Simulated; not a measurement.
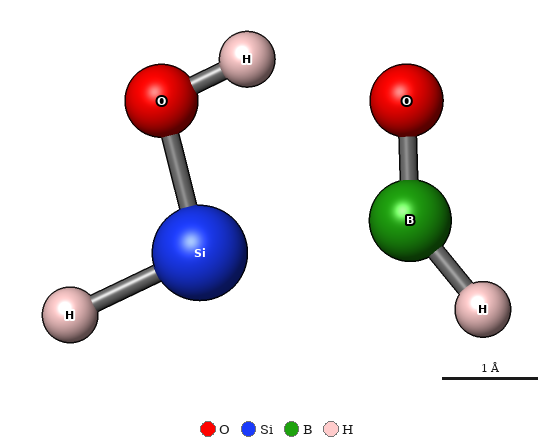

**Figure 1.** The starting structure (ball-and-stick view, seen at a tilt). Bond lengths as drawn: B–H 1.21 Å, B–O 1.26 Å, H–O 1.01 Å, H–Si 1.53 Å and O–Si 1.65 Å.

Geometry relaxation, with input and output: BSiH3O2

- system: BSiH3O2
- method: RKS PBE0-D4/def2-TZVP

Figures and captions count atoms from 1; the log counts them from 0 in places.

**The input**
```yaml
crystal:
  periodic: [false, false, false]
  atoms:
    - {symbol: O, position_ang: [-0.318584, -1.829613, -0.369507]}
    - {symbol: Si, position_ang: [-1.008544, -0.365520, -0.701071]}
    - {symbol: B, position_ang: [0.533550, 0.862895, 0.425330]}
    - {symbol: O, position_ang: [1.247208, -0.103719, 0.813271]}
    - {symbol: H, position_ang: [-2.216968, -0.793229, -1.537880]}
    - {symbol: H, position_ang: [0.448896, 2.071063, 0.475770]}
    - {symbol: H, position_ang: [0.483897, -1.551645, 0.184955]}
basis:
  gaussian: {orbitals: def2-TZVP}
hamiltonian: {xc: pbe0, dispersion: d4}
relax: {f_tol: 0.005, max_steps: 200}
```

Run on 2 threads of Arm Neoverse V2, 23 GiB of memory available, shared host.

Launched with:
```bash
dft run in.yaml --threads 2 --pin off --events-out ev --progress --plain --max-ram 4352MiB
```

**What the program printed**
```
Functional definition: PBE0
  name "PBE0"
  cite "Adamo & Barone, J. Chem. Phys. 110, 6158 (1999) doi:10.1063/1.478522"
  cite "Perdew, Burke & Ernzerhof, Phys. Rev. Lett. 77, 3865 (1996) doi:10.1103/PhysRevLett.77.3865"
  parent pbe
  parameter a = 0.25
  parameter kappa = 0.804
  parameter beta = 0.06672455060314922
  exchange = (1 - a)*pbe_x(kappa = kappa, mu = beta*pi^2/3) + a*exact_x
  correlation = pbe_c(beta = beta)
871 factors; their error is unknown
mean field evaluation 1: about -12680.5461 eV, gradient 7.5e1 eV
mean field evaluation 2: about -12598.2849 eV, gradient 2.0e2 eV
mean field evaluation 4: about -12690.0255 eV, gradient 2.1e1 eV
mean field evaluation 8: about -12690.8009 eV, gradient 9.0e-2 eV
mean field evaluation 16: about -12690.8387 eV, gradient 2.1e-5 eV
mean field -12690.83870142 eV, -466.3797201179 hartree, gradient 2.1e-5 eV, S^2 0.000000; 0 other end points of the search recorded, 0 dependent functions left out
the calculation of the forces begins
reference -12690.83873148 eV, -466.3797212225 hartree; 19, 19 occupied and 129, 129 virtual orbitals, 871 factors
relax step   1: F+E_penalty+E_count = -12690.94809817 eV  Δ(F+E_penalty+E_count) = +0.000e0 eV  max|allowed force component| = 1.361e0 eV/Å  Δτ_max = 0.0000 Å  (28 SCF iters, accepted)
these checks for a lower state are left out or cut short: starts, cluster_reference, orbital_swaps, neighbouring_geometries, increment
871 factors; their error is unknown
mean field -12690.88163261 eV, -466.3812978100 hartree, gradient 2.1e-5 eV, S^2 0.000000; 0 other end points of the search recorded, 0 dependent functions left out
the calculation of the forces begins
reference -12690.88166268 eV, -466.3812989150 hartree; 19, 19 occupied and 129, 129 virtual orbitals, 871 factors
relax step   2: F+E_penalty+E_count = -12690.99086067 eV  Δ(F+E_penalty+E_count) = -4.276e-2 eV  max|allowed force component| = 8.197e-1 eV/Å  Δτ_max = 0.0314 Å  (31 SCF iters, accepted)
these checks for a lower state are left out or cut short: starts, cluster_reference, orbital_swaps, neighbouring_geometries, increment
871 factors; their error is unknown
mean field -12690.89321714 eV, -466.3817235334 hartree, gradient 2.2e-5 eV, S^2 0.000000; 0 other end points of the search recorded, 0 dependent functions left out
the calculation of the forces begins
reference -12690.89324717 eV, -466.3817246372 hartree; 19, 19 occupied and 129, 129 virtual orbitals, 871 factors
relax step   3: F+E_penalty+E_count = -12691.00226834 eV  Δ(F+E_penalty+E_count) = -1.141e-2 eV  max|allowed force component| = 1.321e-1 eV/Å  Δτ_max = 0.0343 Å  (33 SCF iters, accepted)
these checks for a lower state are left out or cut short: starts, cluster_reference, orbital_swaps, neighbouring_geometries, increment
871 factors; their error is unknown
mean field evaluation 32: about -12690.8522 eV, gradient 1.3e0 eV
mean field -12690.89452369 eV, -466.3817715482 hartree, gradient 2.0e-5 eV, S^2 0.000000; 0 other end points of the search recorded, 0 dependent functions left out
the calculation of the forces begins
reference -12690.89455376 eV, -466.3817726532 hartree; 19, 19 occupied and 129, 129 virtual orbitals, 871 factors
relax step   4: F+E_penalty+E_count = -12691.00363557 eV  Δ(F+E_penalty+E_count) = -1.367e-3 eV  max|allowed force component| = 1.026e-1 eV/Å  Δτ_max = 0.0173 Å  (33 SCF iters, accepted)
these checks for a lower state are left out or cut short: starts, cluster_reference, orbital_swaps, neighbouring_geometries, increment
871 factors; their error is unknown
mean field -12690.89575996 eV, -466.3818169803 hartree, gradient 2.0e-5 eV, S^2 0.000000; 0 other end points of the search recorded, 0 dependent functions left out
the calculation of the forces begins
reference -12690.89579004 eV, -466.3818180858 hartree; 19, 19 occupied and 129, 129 virtual orbitals, 871 factors
relax step   5: F+E_penalty+E_count = -12691.00481282 eV  Δ(F+E_penalty+E_count) = -1.177e-3 eV  max|allowed force component| = 1.098e-1 eV/Å  Δτ_max = 0.0219 Å  (33 SCF iters, accepted)
these checks for a lower state are left out or cut short: starts, cluster_reference, orbital_swaps, neighbouring_geometries, increment
871 factors; their error is unknown
mean field -12690.89691869 eV, -466.3818595630 hartree, gradient 2.0e-5 eV, S^2 0.000000; 0 other end points of the search recorded, 0 dependent functions left out
the calculation of the forces begins
reference -12690.89694880 eV, -466.3818606694 hartree; 19, 19 occupied and 129, 129 virtual orbitals, 871 factors
relax step   6: F+E_penalty+E_count = -12691.00597681 eV  Δ(F+E_penalty+E_count) = -1.164e-3 eV  max|allowed force component| = 4.715e-2 eV/Å  Δτ_max = 0.0140 Å  (32 SCF iters, accepted)
these checks for a lower state are left out or cut short: starts, cluster_reference, orbital_swaps, neighbouring_geometries, increment
871 factors; their error is unknown
mean field -12690.89723420 eV, -466.3818711577 hartree, gradient 2.0e-5 eV, S^2 0.000000; 0 other end points of the search recorded, 0 dependent functions left out
the calculation of the forces begins
reference -12690.89726431 eV, -466.3818722643 hartree; 19, 19 occupied and 129, 129 virtual orbitals, 871 factors
relax step   7: F+E_penalty+E_count = -12691.00628528 eV  Δ(F+E_penalty+E_count) = -3.085e-4 eV  max|allowed force component| = 3.173e-2 eV/Å  Δτ_max = 0.0076 Å  (34 SCF iters, accepted)
these checks for a lower state are left out or cut short: starts, cluster_reference, orbital_swaps, neighbouring_geometries, increment
871 factors; their error is unknown
mean field evaluation 64: about -12690.8972 eV, gradient 3.5e-3 eV
mean field -12690.89721410 eV, -466.3818704192 hartree, gradient 2.0e-5 eV, S^2 0.000000; 0 other end points of the search recorded, 0 dependent functions left out
the calculation of the forces begins
reference -12690.89724422 eV, -466.3818715259 hartree; 19, 19 occupied and 129, 129 virtual orbitals, 871 factors
relax step   8: F+E_penalty+E_count = -12691.00639096 eV  Δ(F+E_penalty+E_count) = -1.057e-4 eV  max|allowed force component| = 1.581e-2 eV/Å  Δτ_max = 0.0039 Å  (34 SCF iters, accepted)
these checks for a lower state are left out or cut short: starts, cluster_reference, orbital_swaps, neighbouring_geometries, increment
871 factors; their error is unknown
mean field -12690.89692302 eV, -466.3818597221 hartree, gradient 2.0e-5 eV, S^2 0.000000; 0 other end points of the search recorded, 0 dependent functions left out
the calculation of the forces begins
reference -12690.89695314 eV, -466.3818608290 hartree; 19, 19 occupied and 129, 129 virtual orbitals, 871 factors
relax step   9: F+E_penalty+E_count = -12691.00647307 eV  Δ(F+E_penalty+E_count) = -8.211e-5 eV  max|allowed force component| = 3.549e-2 eV/Å  Δτ_max = 0.0094 Å  (32 SCF iters, accepted)
these checks for a lower state are left out or cut short: starts, cluster_reference, orbital_swaps, neighbouring_geometries, increment
871 factors; their error is unknown
mean field -12690.89691618 eV, -466.3818594708 hartree, gradient 2.0e-5 eV, S^2 0.000000; 0 other end points of the search recorded, 0 dependent functions left out
the calculation of the forces begins
reference -12690.89694630 eV, -466.3818605776 hartree; 19, 19 occupied and 129, 129 virtual orbitals, 871 factors
relax step  10: F+E_penalty+E_count = -12691.00648959 eV  Δ(F+E_penalty+E_count) = -1.652e-5 eV  max|allowed force component| = 2.588e-2 eV/Å  Δτ_max = 0.0028 Å  (33 SCF iters, accepted)
these checks for a lower state are left out or cut short: starts, cluster_reference, orbital_swaps, neighbouring_geometries, increment
871 factors; their error is unknown
mean field -12690.89694466 eV, -466.3818605173 hartree, gradient 1.1e-5 eV, S^2 0.000000; 0 other end points of the search recorded, 0 dependent functions left out
the calculation of the forces begins
reference -12690.89697478 eV, -466.3818616242 hartree; 19, 19 occupied and 129, 129 virtual orbitals, 871 factors
relax step  11: F+E_penalty+E_count = -12691.00650689 eV  Δ(F+E_penalty+E_count) = -1.730e-5 eV  max|allowed force component| = 1.286e-3 eV/Å  Δτ_max = 0.0017 Å  (24 SCF iters, accepted)
871 factors; their error is unknown
mean field evaluation 96: about -12690.8594 eV, gradient 8.1e-2 eV
```

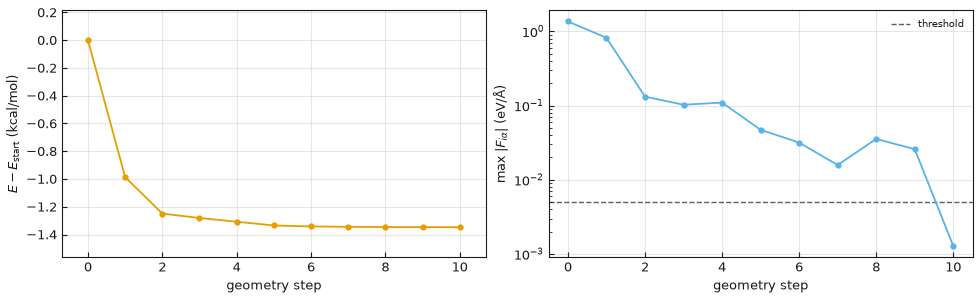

**Figure 2.** Progress of the relaxation, step by step (the first geometry is step 0 here and step 1 in the log).

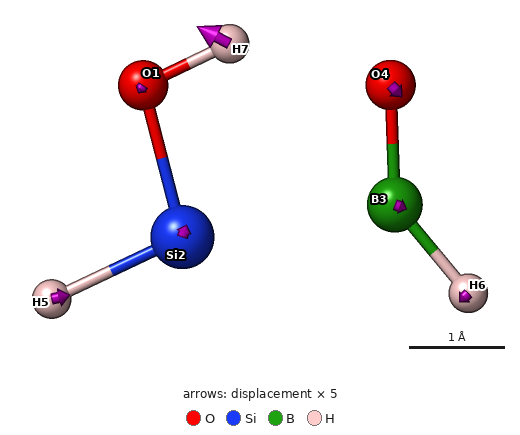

**Figure 3.** The starting structure with the displacements as pink arrows, magnified 5 times (ball-and-stick view, seen at a tilt). The two geometries are laid on each other by the best rigid fit. H7 moves most after the best rigid fit: 0.080 Å. By element the largest moves are H 0.080 Å, O 0.037 Å, B 0.028 Å, Si 0.028 Å. Among the contacts that change: O1–Si2 1.652 → 1.615 Å, O1–H7 1.014 → 0.987 Å, B3–H6 1.212 → 1.191 Å, Si2–H5 1.531 → 1.511 Å. Among the angles that change: Si2–O1–H7 101.4° → 104.7°, O4–B3–H6 142.2° → 144.2°. After 10 geometry steps the energy has fallen by 1.35 kcal/mol. Largest force component: 1.4 eV/Å at the start, 0.0013 eV/Å at the end. (Atoms are counted from 1 in the order of the input.)

```
mean field -12690.89694466 eV, -466.3818605173 hartree, gradient 1.2e-5 eV, S^2 0.000000; 1 other end points of the search recorded, 0 dependent functions left out
the calculation of the forces begins
reference -12690.89697478 eV, -466.3818616242 hartree; 19, 19 occupied and 129, 129 virtual orbitals, 871 factors
Total energy: -12691.00653701 eV, -466.3858879618 hartree
Atom 0 at    -0.334724    -1.823923    -0.380596 Å, force     0.000526     0.000050     0.000232 eV/Å
Atom 1 at    -0.987789    -0.379377    -0.688257 Å, force    -0.000543    -0.000740    -0.000402 eV/Å
Atom 2 at     0.543378     0.887844     0.434536 Å, force    -0.001090     0.000674    -0.000531 eV/Å
Atom 3 at     1.246115    -0.067441     0.817287 Å, force     0.001286    -0.001003     0.000671 eV/Å
Atom 4 at    -2.188036    -0.773596    -1.516631 Å, force    -0.000281     0.000636    -0.000130 eV/Å
Atom 5 at     0.426686     2.072755     0.459554 Å, force     0.000096     0.000477     0.000040 eV/Å
Atom 6 at     0.463825    -1.626031     0.164975 Å, force     0.000006    -0.000094     0.000118 eV/Å
Dipole moment:    -0.492757     0.229324    -0.306399 e Å
```

**Trajectory as extended XYZ (Å, eV, eV/Å), 11 frames, from step=1 to step=11**
```
7
Properties=species:S:1:pos:R:3:forces:R:3 step=1 energy=-12690.94810
O    -0.3186   -1.8296   -0.3695   -0.0326   1.3277   0.0904
Si   -1.0085   -0.3655   -0.7011    0.3764  -1.3614   0.1326
B     0.5335    0.8629    0.4253    0.5713  -0.1470   0.3687
O     1.2472   -0.1037    0.8133   -0.6248   0.7348  -0.3499
H    -2.2170   -0.7932   -1.5379    0.2664   0.1518   0.1897
H     0.4489    2.0711    0.4758   -0.0015  -0.4855  -0.0458
H     0.4839   -1.5516    0.1850   -0.5552  -0.2203  -0.3858
7
Properties=species:S:1:pos:R:3:forces:R:3 step=2 energy=-12690.99086
O    -0.3212   -1.8363   -0.3731   -0.0328   0.8197   0.0522
Si   -0.9929   -0.3811   -0.6917    0.2025  -0.6489   0.0795
B     0.5291    0.8769    0.4248    0.1336  -0.0796   0.0750
O     1.2262   -0.0927    0.8006   -0.0827   0.2012  -0.0331
H    -2.1948   -0.7780   -1.5216    0.0549   0.0316   0.0384
H     0.4494    2.0700    0.4748   -0.0360  -0.1360  -0.0332
H     0.4736   -1.5687    0.1770   -0.2395  -0.1880  -0.1787
7
Properties=species:S:1:pos:R:3:forces:R:3 step=3 energy=-12691.00227
O    -0.3264   -1.8217   -0.3729    0.0037   0.0964  -0.0021
Si   -0.9863   -0.3833   -0.6875   -0.0141  -0.0272  -0.0209
B     0.5344    0.8666    0.4236   -0.0555   0.0913   0.0055
O     1.2400   -0.0848    0.8144    0.0444  -0.0873   0.0031
H    -2.1857   -0.7663   -1.5142   -0.0417  -0.0056  -0.0236
H     0.4264    2.0501    0.4589    0.0096   0.0645  -0.0023
H     0.4670   -1.5704    0.1687    0.0537  -0.1321   0.0404
7
Properties=species:S:1:pos:R:3:forces:R:3 step=4 energy=-12691.00364
O    -0.3257   -1.8252   -0.3779    0.0451   0.0455   0.0542
Si   -0.9836   -0.3861   -0.6863   -0.0623   0.0574  -0.0076
B     0.5278    0.8739    0.4322    0.0369  -0.0002  -0.0743
O     1.2409   -0.0813    0.8037   -0.0064  -0.0090   0.0456
H    -2.1851   -0.7650   -1.5150   -0.0140  -0.0101  -0.0201
H     0.4312    2.0603    0.4595   -0.0231   0.0190   0.0260
H     0.4640   -1.5864    0.1746    0.0238  -0.1026  -0.0238
7
Properties=species:S:1:pos:R:3:forces:R:3 step=5 energy=-12691.00481
O    -0.3281   -1.8221   -0.3786   -0.0158   0.0026   0.0054
Si   -0.9837   -0.3800   -0.6857    0.0917   0.0111   0.0836
B     0.5264    0.8767    0.4294    0.0483   0.0272  -0.0418
O     1.2392   -0.0770    0.8053   -0.0053   0.0097   0.0360
H    -2.1780   -0.7631   -1.5099   -0.1098  -0.0319  -0.0833
H     0.4277    2.0638    0.4577   -0.0162   0.0010   0.0201
H     0.4659   -1.6082    0.1727    0.0071  -0.0196  -0.0201
7
Properties=species:S:1:pos:R:3:forces:R:3 step=6 energy=-12691.00598
O    -0.3307   -1.8264   -0.3803    0.0359   0.0097   0.0257
Si   -0.9818   -0.3815   -0.6833    0.0230   0.0252   0.0103
B     0.5310    0.8830    0.4254    0.0394  -0.0349   0.0380
O     1.2358   -0.0719    0.8149   -0.0207   0.0471  -0.0189
H    -2.1822   -0.7633   -1.5104   -0.0387  -0.0111  -0.0252
H     0.4291    2.0706    0.4585   -0.0094  -0.0176  -0.0118
H     0.4682   -1.6203    0.1662   -0.0295  -0.0184  -0.0181
7
Properties=species:S:1:pos:R:3:forces:R:3 step=7 energy=-12691.00628
O    -0.3322   -1.8266   -0.3792   -0.0097  -0.0014  -0.0077
Si   -0.9804   -0.3800   -0.6833   -0.0123  -0.0035  -0.0083
B     0.5328    0.8839    0.4274    0.0317  -0.0090   0.0194
O     1.2417   -0.0678    0.8147   -0.0152   0.0138  -0.0091
H    -2.1836   -0.7617   -1.5126    0.0035  -0.0022   0.0023
H     0.4244    2.0701    0.4575   -0.0064   0.0020  -0.0035
H     0.4667   -1.6278    0.1663    0.0084   0.0003   0.0069
7
Properties=species:S:1:pos:R:3:forces:R:3 step=8 energy=-12691.00639
O    -0.3328   -1.8254   -0.3795    0.0051  -0.0047   0.0027
Si   -0.9822   -0.3795   -0.6845   -0.0158  -0.0046  -0.0108
B     0.5360    0.8846    0.4294    0.0150   0.0017   0.0098
O     1.2430   -0.0682    0.8153   -0.0052   0.0086  -0.0027
H    -2.1850   -0.7645   -1.5138    0.0081   0.0001   0.0054
H     0.4241    2.0705    0.4575    0.0003  -0.0010   0.0003
H     0.4663   -1.6273    0.1664   -0.0075   0.0000  -0.0047
7
Properties=species:S:1:pos:R:3:forces:R:3 step=9 energy=-12691.00647
O    -0.3343   -1.8240   -0.3802   -0.0306  -0.0193  -0.0222
Si   -0.9871   -0.3797   -0.6878   -0.0088   0.0133  -0.0052
B     0.5434    0.8877    0.4344   -0.0035   0.0025  -0.0001
O     1.2460   -0.0679    0.8171    0.0009   0.0101   0.0006
H    -2.1877   -0.7726   -1.5164    0.0011  -0.0015   0.0008
H     0.4256    2.0730    0.4591    0.0054  -0.0101   0.0018
H     0.4635   -1.6264    0.1647    0.0355   0.0051   0.0243
7
Properties=species:S:1:pos:R:3:forces:R:3 step=10 energy=-12691.00649
O    -0.3342   -1.8237   -0.3804   -0.0122   0.0205  -0.0062
Si   -0.9885   -0.3791   -0.6887    0.0065  -0.0259   0.0021
B     0.5432    0.8877    0.4345   -0.0001   0.0074   0.0005
O     1.2455   -0.0679    0.8170    0.0051  -0.0062   0.0028
H    -2.1887   -0.7749   -1.5171    0.0045   0.0033   0.0032
H     0.4281    2.0727    0.4603   -0.0038   0.0007  -0.0023
H     0.4641   -1.6247    0.1652    0.0000   0.0001  -0.0001
7
Properties=species:S:1:pos:R:3:forces:R:3 step=11 energy=-12691.00651
O    -0.3347   -1.8239   -0.3806    0.0005   0.0001   0.0002
Si   -0.9878   -0.3794   -0.6883   -0.0005  -0.0007  -0.0004
B     0.5434    0.8878    0.4345   -0.0011   0.0007  -0.0005
O     1.2461   -0.0674    0.8173    0.0013  -0.0010   0.0007
H    -2.1880   -0.7736   -1.5166   -0.0003   0.0006  -0.0001
H     0.4267    2.0728    0.4596    0.0001   0.0005   0.0000
H     0.4638   -1.6260    0.1650    0.0000  -0.0001   0.0001
```

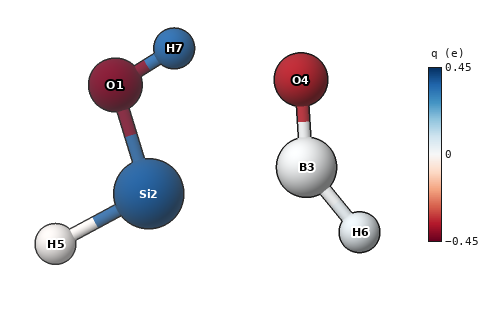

**Figure 4.** Mulliken charges, as the colour of each atom (ball-and-stick view, seen on its broad side; atoms are numbered from 1 in the order of the input). By element: O −0.43 to −0.34, Si +0.38, B +0.01 and H −0.01 to +0.36 e.

**Summary**

| quantity | value |
| --- | --- |
| outcome | converged |
| total energy | −12691.0065 eV |
| mean-field energy | −12690.8970 eV |
| dispersion energy | −0.1096 eV |
| SCF solution under orbital rotations | stable |
| largest force (length of the vector) at the end | 0.002 eV/Å |
| dipole moment | 3.00 D |
| wall time | 30 s (CPU time 58 s) |
| peak memory | 0.27 GiB |
